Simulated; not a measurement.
# Single-point calculation of Ni$_{2}$Si (part 1 of 3)

System: Ni$_{2}$Si (P6₃/mmc, 6 atoms in the cell).
Method: DFT r2SCAN, scalar-relativistic, plane waves, PAW, spin-polarised.

The structure derives from an entry of the Crystallography Open Database. It belongs to a series of runs on one base structure; here: structure reported for this formula (P6_3/mmc, No. 194). Figures and captions count atoms from 1; the log counts them from 0 in places.

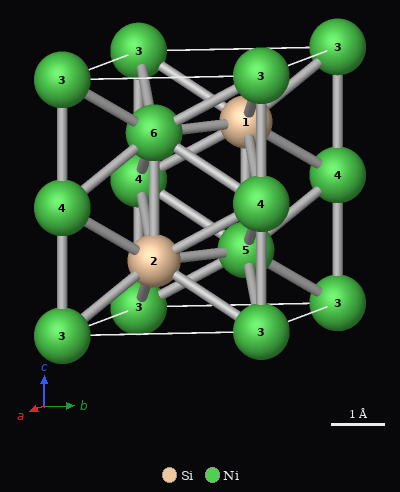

Fig. 1: The structure (ball-and-stick view of the cell of the calculation, seen slightly off an axis; atoms are numbered from 1 in the order of the input). Near neighbours in the crystal (not all of them lie inside the picture): Si has 11 Ni at 2.21 to 2.54 Å; Ni has 8 Ni at 2.47 to 2.54 Å and 6 Si at 2.54 Å; Ni has 6 Ni at 2.54 Å and 5 Si at 2.21 to 2.47 Å.

Input
```yaml
crystal:
  lattice:
    - [3.8359985066, 0.0, 0.0]
    - [-1.9179992533, 3.3220721556, 0.0]
    - [0.0, 0.0, 4.948]
  atoms:
    - { symbol: Si, position: [0.3333333333, 0.6666666667, 0.75] }
    - { symbol: Si, position: [0.6666666667, 0.3333333333, 0.25] }
    - { symbol: Ni, position: [0.0, 0.0, 0.0], spin: 2.0 }
    - { symbol: Ni, position: [0.0, 0.0, 0.5], spin: 2.0 }
    - { symbol: Ni, position: [0.3333333333, 0.6666666667, 0.25], spin: 2.0 }
    - { symbol: Ni, position: [0.6666666667, 0.3333333333, 0.75], spin: 2.0 }
basis:
  ecutwfc: 500
kpoints:
  mp_grid: { grid: [6, 6, 4] }
hamiltonian:
  xc: r2scan
scf:
  occupations: { method: gaussian, width: 0.1 }
  lower_state_search: "off"
output:
  forces: true
  stress: true
  eigenvalues: true
  populations: true
magnetization:
  spin_polarized: true
```

Hardware: 1 thread of Arm Neoverse V2, 24 GiB of memory available, shared host.

Command:
```bash
dft run input.yaml --threads 1 --pin off --max-ram 3072MiB --backend cpu --events-out ev --progress --plain --runs-dir out
```

Log
```
Engine: dft, aarch64-unknown-linux-gnu
Pseudopotentials: kind: paw
Pseudopotential: Si, paw, valence charge 4, recommended cutoff 500 eV (meta_gga), Si.paw
Pseudopotential: Ni, paw, valence charge 18, recommended cutoff 500 eV (meta_gga), Ni.paw
Functional definition: r2SCAN
  parameter k0 = 0.174
  parameter k1 = 0.065
  parameter a1 = 4.9479
  exchange = r2scan_x(k0 = k0, k1 = k1, a1 = a1)
  correlation = r2scan_c
Crystal: 6 atoms, lattice volume = 63.055 Å³
Basis set: ecut = 500 eV, 1585 PW (Γ), exchange–correlation on 120×120×160 points (64 copies of the dense FFT grid, shifted against one another)
Bands: 53, of which v1, the nominal top of the filled ones, is band 40 counted from 1 (39 counted from 0)
Symmetry: 24 space group operations
Space group: P63/mmc (ITA 194), of the structure as read, at distance tolerance 4.0e-5 Å
Magnetic group: BNS 194.263 (UNI 1493), of the structure as read, at distance tolerance 4.0e-5 Å
k-points: 21 of 144
Non-local potential: Si, projectors of the file, l = 0: 2, l = 1: 2, l = 2: 2
Non-local potential: Ni, projectors of the file, l = 0: 3, l = 1: 2, l = 2: 3, l = 3: 1
PAW form: soft (Blöchl's): semilocal exchange-correlation on the pseudo side does not see the compensation charge
PAW frozen core: Si, regenerated for the run's functional (the file was generated under x = pbe(κ = 0.804, μ = 0.2195149727645171), c = pbe(β = 0.06672455060314922))
PAW frozen core: Ni, regenerated for the run's functional (the file was generated under x = pbe(κ = 0.804, μ = 0.2195149727645171), c = pbe(β = 0.06672455060314922))
PAW one-centre angular grid: Si, 302 points (default); XC on 160 Gauss nodes
PAW one-centre angular grid: Ni, 590 points (default); XC on 160 Gauss nodes
Initial density: superposition of atomic densities (chi_scale 0.1, normalization cell)
Starting moments: Σ|m| = 8 μB on 4 of 6 sites
Initial wavefunctions: pseudopotential atomic-orbital guess
Functional: x = r2scan, c = r2scan; τ floored in thin density (d = 2e-4 eV/Å³)
```

Timing: the r2SCAN single point behind this (6 atoms in its input) took 70 s of wall time on one thread of Arm Neoverse V2. The machine was shared, so the time is rough. The program was a development build.
